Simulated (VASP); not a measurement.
# Co3SiSb2: accuracy against cost in the PAW data sets and plane-wave cutoff, part 3 of 5

A convergence test on Co3SiSb2: the PAW data sets and plane-wave cutoff. The atoms are off their equilibrium sites, so that forces can be compared too. The series runs use LDA, on a cell relaxed with PBE. The cell is invented: it takes the structure of a Materials Project entry for Y2Co3Si (space group 166 there), with some of its atoms replaced by other elements, volume scaled by an estimate. It may not be a known or stable phase. Left out of this account: 1 further run (self-consistent run: it ended just at its time limit, and its output was not read).

VASP 6.6.1, plane waves and PAW; the level of theory is named at each step.

Still holding for the runs below: The k-mesh is coarse for a metal.

So far. Step 2 (Relaxation of the start cell): It ends with a largest force of 0.002 eV/Å and a pressure of 0.00 GPa. Step 3 (Second relaxation): It ends with a largest force of 0.003 eV/Å and a pressure of 0.10 GPa. The volume moved by only 0.11 %, so the volume is settled.

## Step 4: PAW data sets: minimal 64: Sb Co Si

This step: LDA, spin-polarised from a ferromagnetic start; plane waves and PAW (Sb, Co, Si); invented cell (VASP 6.6.1).

Data sets differ in which electrons are valence and how hard the partial waves are. LDA, the lowest rung, knows the local density alone.

INCAR

```
SYSTEM = Co3SiSb2
PREC = Accurate
ENCUT = 400
EDIFF = 1E-06
NELM = 100
ISMEAR = -1
SIGMA = 0.05
LREAL = .FALSE.
ALGO = Normal
GGA = CA
ISPIN = 2
MAGMOM = 0 0 2 2 2 0
LMAXMIX = 4
LORBIT = 11
LWAVE = .FALSE.
LCHARG = .FALSE.
KPAR = 2
ISIF = 2
```

POSCAR

```
Co3SiSb2
1.0
    2.6191308504      1.5121557737      3.7194397073
   -2.6191308504      1.5121557737      3.7194397073
    0.0000000000     -3.0243115473      3.7194397073
Sb Co Si
2 3 1
Direct
    0.6467680000      0.6228300000      0.6372960000
    0.3711970000      0.3501030000      0.3809980000
   -0.0061760000      0.4981570000      0.0010910000
    0.5098430000      0.0042610000     -0.0073930000
    0.0071560000     -0.0030960000      0.4947410000
    0.0069740000     -0.0030540000     -0.0017450000
```

KPOINTS

```
Automatic mesh
0
Gamma
5 5 5
0 0 0
```

Potentials, in the order of the species: Sb, Co and Si (PBE family, release 64).

The structure was displaced a little from the last result, to break its symmetry.

Launch:

```sh
$ mpirun -np 2 vasp_std
```

The program printed:

```text
[banner, memory and clock lines left out]
running    2 mpi-ranks, on    1 nodes
 distrk:  each k-point on    1 cores,    2 groups
 distr:  one band on    1 cores,    1 groups

 POSCAR found type information on POSCAR SbCoSi
 POSCAR found :  3 types and       6 ions
|                                                                             |
|               ----> ADVICE to this user running VASP <----                  |
|                                                                             |
|     You enforced a specific xc type in the INCAR file but a different       |
|     [... a line on the potential file left out ...]
|     I HOPE YOU KNOW WHAT YOU ARE DOING!                                     |
|                                                                             |

 LDA part: xc-table for (Slater(with rela. corr.)+CA(PZ))
 , standard interpolation
 POSCAR, INCAR and KPOINTS ok, starting setup
 FFT: planning ... GRIDC
 FFT: planning ... GRID_SOFT
 FFT: planning ... GRID
 WAVECAR not read
 entering main loop
       N       E                     dE             d eps       ncg     rms          rms(c)
DAV:   1     0.228765564752E+03    0.22877E+03   -0.14025E+04  6804   0.126E+03
DAV:   2    -0.263094159204E+02   -0.25507E+03   -0.24760E+03  6819   0.313E+02
DAV:   3    -0.417946640934E+02   -0.15485E+02   -0.14672E+02  8240   0.899E+01
DAV:   4    -0.424432949801E+02   -0.64863E+00   -0.63975E+00  8705   0.171E+01
DAV:   5    -0.424641113465E+02   -0.20816E-01   -0.20787E-01  8826   0.300E+00    0.193E+01
DAV:   6    -0.512303918974E+02   -0.87663E+01   -0.92911E+01  9018   0.126E+02    0.315E+01
DAV:   7    -0.393637373426E+02    0.11867E+02   -0.46431E+01  8333   0.916E+01    0.635E+00
DAV:   8    -0.396075575868E+02   -0.24382E+00   -0.42472E+00  9242   0.136E+01    0.430E+00
DAV:   9    -0.401905260365E+02   -0.58297E+00   -0.48451E+00 10059   0.296E+01    0.113E+01
DAV:  10    -0.396406329551E+02    0.54989E+00   -0.39818E+00  9985   0.228E+01    0.443E+00
DAV:  11    -0.395639100265E+02    0.76723E-01   -0.55970E-01 10365   0.934E+00    0.160E+00
DAV:  12    -0.395706111701E+02   -0.67011E-02   -0.31697E-02  9207   0.193E+00    0.109E+00
DAV:  13    -0.395732275714E+02   -0.26164E-02   -0.20490E-02 10404   0.150E+00    0.294E-01
DAV:  14    -0.395731436195E+02    0.83952E-04   -0.24969E-03 10227   0.584E-01    0.886E-02
DAV:  15    -0.395731986760E+02   -0.55056E-04   -0.22375E-04  8471   0.170E-01    0.451E-02
DAV:  16    -0.395731979386E+02    0.73735E-06   -0.35822E-05 10240   0.654E-02    0.317E-02
DAV:  17    -0.395732022003E+02   -0.42617E-05   -0.19859E-05  9005   0.487E-02    0.105E-02
DAV:  18    -0.395732029862E+02   -0.78593E-06   -0.34023E-06  4553   0.199E-02
   1 F= -.39573203E+02 E0= -.39550654E+02  d E =-.450977E-01  mag=     0.0010
```

It took 76 s on 2 MPI ranks of Intel Xeon 6975P-C (Granite Rapids), shared host; peak memory 0.54 GiB; 2.5 min of CPU time.

OUTCAR, selected parts (step 4):

```text
  LATTYP: Found a trigonal (rhomboedric) cell.
 ALAT       =     4.7938182310
 COS(alpha) =     0.4029904718

 Subroutine GETGRP returns: Found  1 space group operations
 (whereof  1 operations were pure point group operations)

The static configuration has the point symmetry C_1 .

 Found     63 irreducible k-points:

   k-points           NKPTS =     63   k-points in BZ     NKDIM =     63   number of bands    NBANDS=     27

   NELECT =      41.0000    total number of electrons

 E-fermi :  10.8268

 spin component 1
 k-point     1 :       0.0000    0.0000    0.0000
  band No.  band energies     occupation
    ...
     17      10.1823      1.00000
     18      10.2949      0.99998
     19      10.3568      0.99992
     20      10.3613      0.99991
     21      10.7564      0.80335
     22      11.1928      0.00066
     23      11.7033      0.00000
     24      11.7830      0.00000
     25      12.2927      0.00000
     26      12.4526      0.00000
    ...

 k-point     2 :       0.2000   -0.0000   -0.0000
  band No.  band energies     occupation
    ...
     18      10.2865      0.99998
     19      10.3593      0.99991
     20      10.5067      0.99834
     21      10.7751      0.73735
     22      10.8190      0.53895
     23      11.4353      0.00001
     24      11.5808      0.00000
     25      12.4078      0.00000
     26      12.7358      0.00000
     27      13.9240      0.00000

 k-point     3 :      -0.0000    0.2000   -0.0000
  band No.  band energies     occupation
    ...
     17      10.2236      0.99999
     18      10.2762      0.99998
     19      10.3578      0.99992
     20      10.5016      0.99850
     21      10.7720      0.74941
     22      10.8321      0.47321
     23      11.4424      0.00000
     24      11.5716      0.00000
     25      12.4091      0.00000
     26      12.7303      0.00000
    ...

 k-point     4 :       0.0000    0.0000    0.2000
  band No.  band energies     occupation
    ...
     18      10.2897      0.99998
     19      10.3727      0.99989
     20      10.5032      0.99845
     21      10.7723      0.74835
     22      10.8077      0.59415
     23      11.4779      0.00000
     24      11.5466      0.00000
     25      12.4093      0.00000
     26      12.6987      0.00000
     27      13.9815      0.00000

  Total       -4.1164056     -4.5747197     -5.3448387     -0.0179190      0.4265745      0.1438569
  in kB      -74.6184522    -82.9263535    -96.8863702     -0.3248194      7.7325537      2.6077072
  external PRESSURE =     -84.8103920 kB  Pullay stress =       0.0000000 kB

 POSITION                                       TOTAL-FORCE (eV/Angst)
 -----------------------------------------------------------------------------------
      0.06270     -0.00755      7.09258        -0.095945     -0.119549     -0.033540
      0.05525     -0.06154      4.09993        -0.003739      0.255917     -0.034801
      1.29822      2.25281      5.55339         0.047851     -0.091217      0.156406
      1.32419     -2.22455      5.60412        -0.215360      0.100369     -0.043313
     -2.59228      0.02204      5.57470         0.129017     -0.056163      0.002005
     -2.59287     -1.50095      7.44697         0.138175     -0.089356     -0.046756
 -----------------------------------------------------------------------------------
    total drift:                                0.000130     -0.000030     -0.000101

  FREE ENERGIE OF THE ION-ELECTRON SYSTEM (eV)
  ---------------------------------------------------
  free  energy   TOTEN  =       -39.5732029862 eV

  energy  without entropy=      -39.5281052984  energy(sigma->0) =      -39.55065414

 total charge
# of ion       s       p       d       tot
------------------------------------------
    1        1.219   1.111   0.093   2.422
    2        1.221   1.104   0.091   2.416
    3        0.400   0.414   7.490   8.303
    4        0.399   0.413   7.488   8.300
    5        0.401   0.418   7.491   8.310
    6        0.761   0.844   0.000   1.604
--------------------------------------------------
tot          4.400   4.303  22.653  31.356

 magnetization (x)
# of ion       s       p       d       tot
------------------------------------------
    1        0.000  -0.000  -0.000  -0.000
    2        0.000  -0.000  -0.000   0.000
    3        0.000   0.000   0.002   0.002
    4        0.000   0.000   0.001   0.001
    5       -0.000  -0.000  -0.001  -0.001
    6       -0.000  -0.000   0.000  -0.000
--------------------------------------------------
tot          0.000  -0.000   0.002   0.002

[... 3 parts as in an earlier step ...]

[... 11 further parts left out ...]
```

The PAW data sets were made with PBE, though LDA sets exist; this is a small mismatch.

This step gave:

| Item | Value |
| --- | --- |
| SCF cycles | 18 |
| irreducible k-points | 63 |
| symmetry operations | 1 |
| free energy (TOTEN) | -39.57 eV |
| energy at zero smearing | -39.55 eV |
| Fermi energy | 10.83 eV |
| pressure | -8.481 GPa |
| moment of the cell, from the last line of the log | 0 μB |

The series starts at -6.5918 eV an atom and -8.48 GPa, after 18 cycles in 76 s.

## Step 5: PAW data sets: recommended 54: Sb Co Si

INCAR is that of step 4.

POSCAR is that of step 4.

KPOINTS is that of step 4.

The projector-augmented-wave data sets are Sb, Co and Si (PBE family, release 54).

Launch:

```sh
$ mpirun -np 2 vasp_std
```

The program printed:

```text
[banner, memory and clock lines left out]
running    2 mpi-ranks, on    1 nodes
[...]
[... a notice as in an earlier step ...]

 LDA part: xc-table for (Slater(with rela. corr.)+CA(PZ))
 , standard interpolation
 POSCAR, INCAR and KPOINTS ok, starting setup
[...]
entering main loop
       N       E                     dE             d eps       ncg     rms          rms(c)
[... 18 cycles as in an earlier step ...]
   1 F= -.39573203E+02 E0= -.39550654E+02  d E =-.450977E-01  mag=     0.0010
```

The job ended after 77 s (2 MPI ranks; peak memory 0.54 GiB; 2.5 min of CPU time).

OUTCAR, selected parts (step 5):

```text
[... 7 parts as in an earlier step ...]

[... 1 further part left out ...]
[key lines of the parts left out:]
E-fermi :  10.8268
```

With 41 valence electrons the pressure is -8.48 GPa, +0.00 GPa from the first of the series, after 18 cycles in 77 s.

## Step 6: PAW data sets: semicore 64: Sb Co sv Si

This step: LDA, spin-polarised from a ferromagnetic start; plane waves and PAW (Sb, Co_sv, Si); invented cell (VASP 6.6.1).

Changes to INCAR since step 5:

```diff
@@ -2,3 +2,3 @@
 PREC = Accurate
-ENCUT = 400
+ENCUT = 510
 EDIFF = 1E-06
```

POSCAR is that of step 5.

KPOINTS is that of step 5.

Potentials, in the order of the species: Sb, Co_sv and Si (PBE family, release 64).

Launch:

```sh
$ mpirun -np 2 vasp_std
```

The program printed:

```text
[... set-up lines as in an earlier step ...]
 entering main loop
       N       E                     dE             d eps       ncg     rms          rms(c)
DAV:   1     0.136096044851E+04    0.13610E+04   -0.32925E+04 13162   0.291E+03
DAV:   2     0.150397476740E+03   -0.12106E+04   -0.11734E+04 13374   0.922E+02
DAV:   3    -0.333138253596E+02   -0.18371E+03   -0.17813E+03 16488   0.426E+02
DAV:   4    -0.426896197365E+02   -0.93758E+01   -0.91318E+01 17504   0.922E+01
[...]
DAV:  17    -0.397621273166E+02   -0.34146E-05   -0.15335E-05 14928   0.498E-02    0.160E-02
DAV:  18    -0.397621293948E+02   -0.20782E-05   -0.38342E-06  9792   0.309E-02    0.783E-03
DAV:  19    -0.397621297120E+02   -0.31721E-06   -0.93880E-07  6280   0.161E-02
   1 F= -.39762130E+02 E0= -.39739633E+02  d E =-.449936E-01  mag=     0.0005
```

The job ended after 4.1 min (2 MPI ranks; peak memory 0.84 GiB; 8.1 min of CPU time).

Parts of OUTCAR (step 6):

```text
  Total       -4.6070763     -5.0698985     -5.8961049     -0.0169651      0.4270334      0.1439959
  in kB      -83.5128853    -91.9025043   -106.8792212     -0.3075276      7.7408735      2.6102266
  external PRESSURE =     -94.0982036 kB  Pullay stress =       0.0000000 kB

 POSITION                                       TOTAL-FORCE (eV/Angst)
 -----------------------------------------------------------------------------------
      0.06270     -0.00755      7.09258        -0.094166     -0.119444     -0.019803
      0.05525     -0.06154      4.09993        -0.002564      0.254525     -0.044359
      1.29822      2.25281      5.55339         0.047610     -0.091936      0.150247
      1.32419     -2.22455      5.60412        -0.217259      0.100735     -0.041403
     -2.59228      0.02204      5.57470         0.131095     -0.054624      0.000657
     -2.59287     -1.50095      7.44697         0.135284     -0.089256     -0.045338
 -----------------------------------------------------------------------------------
    total drift:                                0.000560     -0.002605     -0.001964

  FREE ENERGIE OF THE ION-ELECTRON SYSTEM (eV)
  ---------------------------------------------------
  free  energy   TOTEN  =       -39.7621297120 eV

  energy  without entropy=      -39.7171361140  energy(sigma->0) =      -39.73963291

 magnetization (x)
# of ion       s       p       d       tot
------------------------------------------
    1        0.000  -0.000  -0.000   0.000
    2        0.000  -0.000  -0.000   0.000
    3       -0.000  -0.000   0.000   0.000
    4       -0.000  -0.000   0.000   0.000
    5        0.000   0.000   0.001   0.001
    6       -0.000  -0.000   0.000  -0.000
--------------------------------------------------
tot          0.000  -0.000   0.001   0.001

[... 3 further parts left out ...]
[key lines of the parts left out:]
E-fermi :  11.4542
```

With 65 valence electrons the pressure is -9.41 GPa, -0.93 GPa from the first of the series, after 19 cycles in 4.1 min.

## Step 7: The PAW data sets series as a table

This step: convergence of LDA results with the datasets; plane waves and PAW; invented cell (VASP 6.6.1).

Derived from the runs above.

Differences are taken from the run with minimal 64: Sb Co Si. Results of the series, by row:

| setting | status | pressure (GPa) | largest force difference (meV/Å) | moment (μB) | SCF cycles | wall time (s) |
| --- | --- | --- | --- | --- | --- | --- |
| minimal 64: Sb Co Si, 400 eV | converged | -8.481 | 0 | 0.002426 | 18 | 76 |
| recommended 54: Sb Co Si, 400 eV | converged | -8.481 | 0 | 0.002426 | 18 | 77 |
| semicore 64: Sb Co_sv Si, 510 eV | converged | -9.41 | 13.74 | 0.001087 | 19 | 243.1 |
| gw 64: Sb_d_GW Co_sv_GW Si_GW | timeout | - | - | 0.001331 | - | 523.1 |

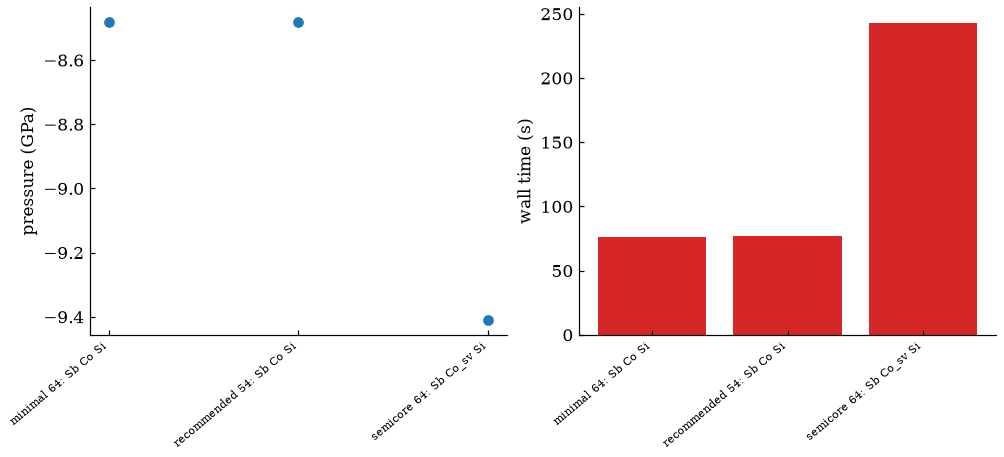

The pressure and the wall time by setting.

## Step 8: Plane-wave cutoff: ENCUT = 160

This step: LDA, spin-polarised from a ferromagnetic start; plane waves and PAW (Sb, Co, Si); invented cell (VASP 6.6.1).

The basis grows with ENCUT, and energy and stress both move with it.

Changes to INCAR since step 6:

```diff
@@ -2,3 +2,3 @@
 PREC = Accurate
-ENCUT = 510
+ENCUT = 160
 EDIFF = 1E-06
```

POSCAR is that of step 6.

KPOINTS is that of step 6.

Potentials, in the order of the species: Sb, Co and Si (PBE family, release 64).

Launch:

```sh
$ mpirun -np 2 vasp_std
```

The program printed:

```text
[... set-up lines as in an earlier step ...]
 entering main loop
       N       E                     dE             d eps       ncg     rms          rms(c)
DAV:   1     0.763013978735E+02    0.76301E+02   -0.81618E+03  6812   0.529E+02
DAV:   2    -0.356840927698E+02   -0.11199E+03   -0.10702E+03  7265   0.156E+02
DAV:   3    -0.410695327802E+02   -0.53854E+01   -0.52253E+01  8484   0.337E+01
DAV:   4    -0.411510929708E+02   -0.81560E-01   -0.81253E-01  7847   0.395E+00
DAV:   5    -0.411525348439E+02   -0.14419E-02   -0.14412E-02  8069   0.464E-01    0.377E+01
DAV:   6    -0.550382138155E+02   -0.13886E+02   -0.22535E+02  7304   0.109E+02    0.344E+01
DAV:   7    -0.320522804348E+02    0.22986E+02   -0.69923E+01  7051   0.671E+01    0.115E+01
DAV:   8    -0.320510876361E+02    0.11928E-02   -0.81093E+00  7607   0.134E+01    0.535E+00
DAV:   9    -0.320808774556E+02   -0.29790E-01   -0.20212E+00  7607   0.107E+01    0.570E+00
DAV:  10    -0.319058636554E+02    0.17501E+00   -0.10871E+00  8360   0.875E+00    0.228E+00
DAV:  11    -0.319259063002E+02   -0.20043E-01   -0.22543E-01  8543   0.381E+00    0.248E+00
DAV:  12    -0.318999273048E+02    0.25979E-01   -0.14431E-01  8805   0.330E+00    0.135E+00
DAV:  13    -0.318981435621E+02    0.17837E-02   -0.80375E-03  7202   0.679E-01    0.478E-01
DAV:  14    -0.318966596052E+02    0.14840E-02   -0.46977E-03  8254   0.475E-01    0.863E-02
DAV:  15    -0.318966824798E+02   -0.22875E-04   -0.20057E-04  7158   0.754E-02    0.421E-02
DAV:  16    -0.318966740494E+02    0.84304E-05   -0.34640E-05  8017   0.389E-02    0.151E-02
DAV:  17    -0.318966744953E+02   -0.44592E-06   -0.19087E-06  4391   0.795E-03
   1 F= -.31896674E+02 E0= -.31876352E+02  d E =-.406450E-01  mag=    -0.0003
```

Run time: 28 s. Hardware: 2 MPI ranks; peak memory 0.28 GiB.

OUTCAR, selected parts (step 8):

```text
   ENCUT  =  160.0 eV  11.76 Ry    3.43 a.u.   4.94  4.94  4.94*2*pi/ulx,y,z

   NELECT =      41.0000    total number of electrons

 E-fermi :  10.4769

 spin component 1
 k-point     1 :       0.0000    0.0000    0.0000
  band No.  band energies     occupation
    ...
     17       9.6196      1.00000
     18       9.8521      1.00000
     19       9.9124      0.99999
     20       9.9289      0.99998
     21      10.3971      0.83136
     22      11.0906      0.00000
     23      11.4530      0.00000
     24      11.5327      0.00000
     25      12.2232      0.00000
     26      12.4285      0.00000
    ...

 k-point     2 :       0.2000   -0.0000   -0.0000
  band No.  band energies     occupation
    ...
     17       9.7269      1.00000
     18       9.8425      1.00000
     19       9.9669      0.99996
     20      10.0615      0.99975
     21      10.3736      0.88742
     22      10.5089      0.34496
     23      11.3085      0.00000
     24      11.4019      0.00000
     25      12.2037      0.00000
     26      12.5729      0.00000
    ...

  Total      -93.5303818    -93.9570828    -94.7161145     -0.0339760      0.3840070      0.1138313
  in kB    -1695.4336085  -1703.1684552  -1716.9274923     -0.6158864      6.9609294      2.0634310
  external PRESSURE =   -1705.1765187 kB  Pullay stress =       0.0000000 kB

 POSITION                                       TOTAL-FORCE (eV/Angst)
 -----------------------------------------------------------------------------------
      0.06270     -0.00755      7.09258        -0.093545     -0.108541     -0.039881
      0.05525     -0.06154      4.09993        -0.002130      0.262333     -0.035240
      1.29822      2.25281      5.55339         0.265266      0.125620      0.296204
      1.32419     -2.22455      5.60412        -0.348528     -0.063960     -0.179472
     -2.59228      0.02204      5.57470         0.046105     -0.129390      0.014860
     -2.59287     -1.50095      7.44697         0.132832     -0.086062     -0.056471
 -----------------------------------------------------------------------------------
    total drift:                                0.001103      0.001250     -0.001266

  FREE ENERGIE OF THE ION-ELECTRON SYSTEM (eV)
  ---------------------------------------------------
  free  energy   TOTEN  =       -31.8966744953 eV

  energy  without entropy=      -31.8560295218  energy(sigma->0) =      -31.87635201

 magnetization (x)
# of ion       s       p       d       tot
------------------------------------------
    1       -0.000   0.000  -0.000  -0.000
    2       -0.000   0.000  -0.000  -0.000
    3       -0.000  -0.000  -0.000  -0.000
    4       -0.000  -0.000  -0.000  -0.000
    5        0.000   0.000  -0.000  -0.000
    6        0.000   0.000   0.000   0.000
--------------------------------------------------
tot         -0.000   0.000  -0.000  -0.000

[... 5 parts as in an earlier step ...]

[... 16 further parts left out ...]
```

This step gave:

- SCF cycles: 17
- electrons: 41
- bands: 27
- free energy (TOTEN): -31.90 eV
- energy at zero smearing: -31.88 eV
- Fermi energy: 10.48 eV
- pressure: -170.5 GPa

The series starts at -5.3127 eV an atom and -170.52 GPa, after 17 cycles in 28 s.

(Continued in part 4 of 5.)

[Lines on the potential files, build, host, timing and source positions are cut from VASP's logs without a mark.]

[Logs are printed without paths, hosts, clocks, repeated set-up lines and the standing remarks that a program may print on its own settings, such as how far it seeks lower states.]

[Hosts, paths, dates, database ids (printed as entryN), source tags and the programs' standing remarks are cut or masked in the printed files.]

[A measured line is paired with the nearest computed mode of its activity, which favours agreement.]

[In band tables of VASP the shares of atoms and orbitals are scaled to a sum of 1 inside the atoms' spheres.]
